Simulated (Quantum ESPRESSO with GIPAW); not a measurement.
**17O and 43Ca NMR of CaO (Lime), calculated**

Aim: the magnetic shielding of every site in CaO (Lime).

**The experiment.** The 43Ca shift is 136 ppm against aqueous Ca2+, in “First Principles NMR Study of Fluorapatite under Pressure” (2012; arXiv:1207.6213), quoting earlier work. The 17O shift is 294 ppm against liquid water, in “NMR shieldings from density functional perturbation theory: GIPAW versus all-electron calculations” (2016; arXiv:1609.03770), quoting earlier work.

Main program and level: Quantum ESPRESSO with GIPAW 8.0dev (patched build); DFT, PBEsol, plane-wave PAW (pslibrary 1.0.0 recipes), scalar-relativistic, GIPAW; a patched development version of the program.

Report form: the programs' logs are mostly left out.

## 1. The starting structure

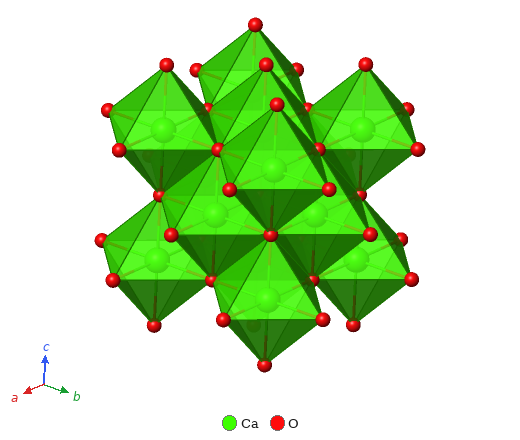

Start, viewed from a free direction; calcium green, oxygen red. This picture shows the conventional cell, with its axes. Some periodic images of atoms are drawn too.

As a file:

```cif
data_structure
_symmetry_space_group_name_H-M 'Fm-3m'
_symmetry_Int_Tables_number 225
_cell_length_a 4.8130
_cell_length_b 4.8130
_cell_length_c 4.8130
_cell_angle_alpha 90.000
_cell_angle_beta 90.000
_cell_angle_gamma 90.000
_cell_volume 111.49
loop_
_atom_site_label
_atom_site_type_symbol
_atom_site_symmetry_multiplicity
_atom_site_Wyckoff_symbol
_atom_site_fract_x
_atom_site_fract_y
_atom_site_fract_z
_atom_site_occupancy
Ca1 Ca 4 a 0.00000 0.00000 0.00000 1
O1 O 4 b 0.50000 0.00000 0.00000 1
```

The cell is an entry of the Crystallography Open Database.

## 2. Self-consistent run

First the ground state. The response equations take the occupied wavefunctions as exact, so conv_thr is set much tighter than for an energy. No empty states are asked for: the response is solved without them. The mesh has a spacing of 0.33 Å⁻¹ at most. The PAW files were made with ld1.x from the pslibrary 1.0.0 recipes, with GIPAW reconstruction switched on.

Input file scf.in:

```
&control
  calculation = 'scf'
  prefix = 'x'
  outdir = './tmp/'
  pseudo_dir = './'
/
&system
  ibrav = 0
  nat = 2
  ntyp = 2
  ecutwfc = 55
  ecutrho = 330
  nbnd = 8
/
&electrons
  conv_thr = 1.0d-10
  mixing_beta = 0.7
  electron_maxstep = 100
/
ATOMIC_SPECIES
  Ca 40.078 Ca.pbesol-spn-kjpaw_psl.1.0.0-gipaw.UPF
  O 15.999 O.pbesol-n-kjpaw_psl.1.0.0-gipaw.UPF
CELL_PARAMETERS angstrom
  0.00000000 2.40650000 2.40650000
  2.40650000 0.00000000 2.40650000
  2.40650000 2.40650000 0.00000000
ATOMIC_POSITIONS crystal
  Ca 0.00000000 0.00000000 0.00000000
  O 0.50000000 0.50000000 0.50000000
K_POINTS automatic
  7 7 7 0 0 0
```

Launch:

```
$ mpirun -np 4 pw.x -nk 4 -in scf.in > scf.out
```

The job ended after 12 s (4 MPI ranks of Arm Neoverse V2, shared host; peak memory 0.38 GiB; 49 s of CPU time).

It converged in 55 cycles to an estimated accuracy of 9e-11 Ry, on 20 irreducible k-points.

## 3. Magnetic response

A uniform field breaks periodicity, so gipaw.x applies it as a wave of small q and takes the limit. It solves for the first-order states, builds the induced current and gets the field at each nucleus by Biot–Savart; the PAW spheres add what the smooth waves miss near the nuclei. pawproj makes the reconstruction use the PAW data sets' own projectors.

Input file nmr.in:

```
&inputgipaw
  job = 'nmr'
  prefix = 'x'
  tmp_dir = './tmp/'
  restart_mode = 'from_scratch'
  verbosity = 'low'
  q_gipaw = 0.01
  spline_ps = .true.
  conv_threshold = 1.0d-11
  use_nmr_macroscopic_shape = .false.
  pawproj(1) = .true.
  pawproj(2) = .true.
/
```

Launch:

```
$ mpirun -np 4 gipaw.x -in nmr.in > nmr.out
```

Wall time 22 s (4 MPI ranks); peak memory 0.23 GiB; 88 s of CPU time.

The f-sum rule is met to 8.0e-4 of 16.4 (0.005 %). Converged shieldings require that this miss be small, but a small miss does not prove them.

From the symmetric part of each tensor, with principal values σ11 ≤ σ22 ≤ σ33: σ_iso is their mean, the span is σ33 − σ11 and the skew 3(σ_iso − σ22)/span. (gipaw.x prints an anisotropy in another convention.)

```
site  atom no.  atoms in cell  σ_iso (ppm)  span (ppm)  skew
  Ca         1              1          953           0     -
   O         2              1       -164.5         0.0     -
```

The macroscopic shape term is switched off. For a spherical sample the valence susceptibility of this run would add about 6 ppm to every site, a rough estimate, since the susceptibility converges slowly and lacks part of the PAW terms. Differences within the crystal don't depend on it, but shieldings of different compounds can't be compared to better than a few ppm without it.

Ca and O sit on cubic site symmetry, where the tensor must be isotropic.

## 4. NMR parameters by site

Covalently bonded atoms count as neighbours within 1.18 times the sum of their radii. Otherwise a cation's neighbours lie within 1.2 times its shortest bond (1.3 for large cations, each anion's radius taken off where they differ), and an anion's are the cations that count it.

```
site  atom no.  atoms in cell  surroundings  bonds (Å)  σ_iso (ppm)
  Ca         1              1          CaO6      2.406          953
   O         2              1  bound to Ca6      2.406       -164.5
```

## 5. Against experiment

Without a fitted line the measured shift still tests the calculation: for an exact theory σ + δ is one number for all compounds of a nucleus, up to the shape term, which is left out of σ and differs by some ppm between compounds.

```
nucleus, site  σ_iso (ppm)  measured δ (ppm)  σ + δ (ppm)                             σ + δ of other compounds, same level
     43Ca, Ca          953               136         1089                        CaCl2 1083, Ca(OH)2 1091, CaSO4·2H2O 1115
       17O, O       -164.5               294        129.5  BaTiO3 176.7, BaTiO3 183.1, BaTiO3 193.5, TiO2 204.1, BaO 133.9
```

## 6. Summary of results

| Item | Value |
| --- | --- |
| 17O shielding without shape term | -164.5 ppm |
| 43Ca shielding without shape term | 953 ppm |

In words: 17O has one site (bound to Ca6), with isotropic shielding -164.5 ppm (shape term left out). A shift needs a reference, δ = σ_ref − σ, fixed on measured compounds; for 17O of this kind at this level too few were at hand, or they scattered too widely about a line, so none is given. For 43Ca, σ + δ is 1089 ppm here and 1096 ppm on average over 3 other sites: with that reference and slope one the shift would be off by +7 ppm, but those sites themselves spread over 32 ppm, so no one reference serves this kind. For 17O, σ + δ is 129.5 ppm here and 174.1 ppm on average over 6 other sites: with that reference and slope one the shift would be off by +44.6 ppm. No sound run at another cutoff or mesh is at hand, so convergence rests on the f-sum rule and on experience with these files. Semilocal functionals place the empty 3d states of Ca too low, which is known to deshield neighbouring O too much. This build of gipaw.x prints that it is not audited and that its numbers are no references by themselves. It also reports spline_ps as false although the input sets it; why was not traced. pw.x warned of eigenvalues not converged in some cycles of 6 ground-state runs, which then met the threshold.

[Logs are printed without paths, hosts, clocks, repeated set-up lines and the standing remarks that a program may print on its own settings, such as how far it seeks lower states.]

[Hosts, paths, dates, database ids (printed as entryN), source tags and the programs' standing remarks are cut or masked in the printed files.]

[Where no reference line passes its bar on scatter, no shift is given, so a measured shift of this compound may stand uncompared.]
